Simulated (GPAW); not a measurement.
# Electron bands of BN

BN, trigonal, space group R3m (No. 160), with a = 2.502 Å and c = 10.119 Å. The bands below were computed with LDA in GPAW (a plane-wave cutoff of 600 eV). Dots are the computed points. Zero is the top of the valence band.

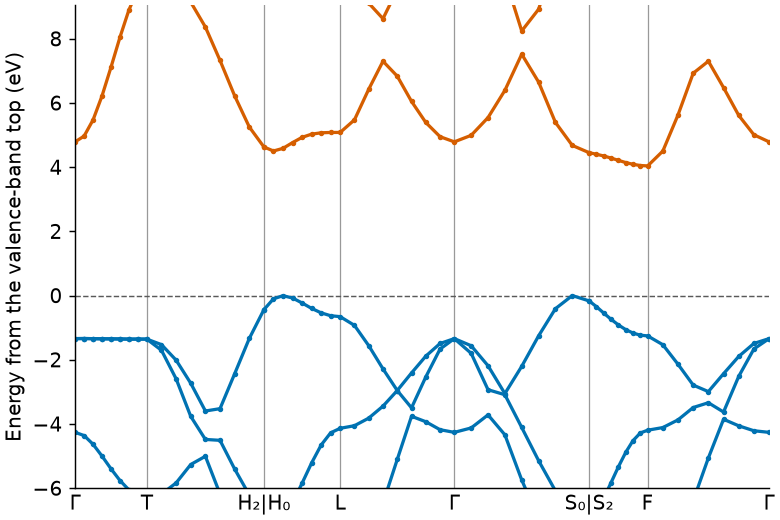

## Questions

1. Where on the path is the highest filled state?
2. Where does the lowest empty state lie?
3. Is the gap on this path direct, and how large is it?

## Answers

1. Between S₀ and Γ (about 13 % of the way from S₀). Another maximum, between H₀ and L (about 25 % of the way from H₀), lies only 4 meV lower.
2. At F.
3. Indirect, 4.04 eV; the smallest vertical gap is 4.59 eV.

Gaps from LDA tend to fall short of measured ones, often by a third or more.

Measured cost of this study's runs, whether or not they are used above (GPAW, LDA, BN, 2 atoms, cutoff 600 eV), all on 4 MPI ranks of Arm Neoverse V1, shared host:

| run | k-mesh | wall time |
| --- | --- | --- |
| SCF | 10×10×10 | 9.4 s |
| bands | – | 5.9 s |

Each time is that of one step. Some steps read the files of earlier runs, which need not all be listed here.
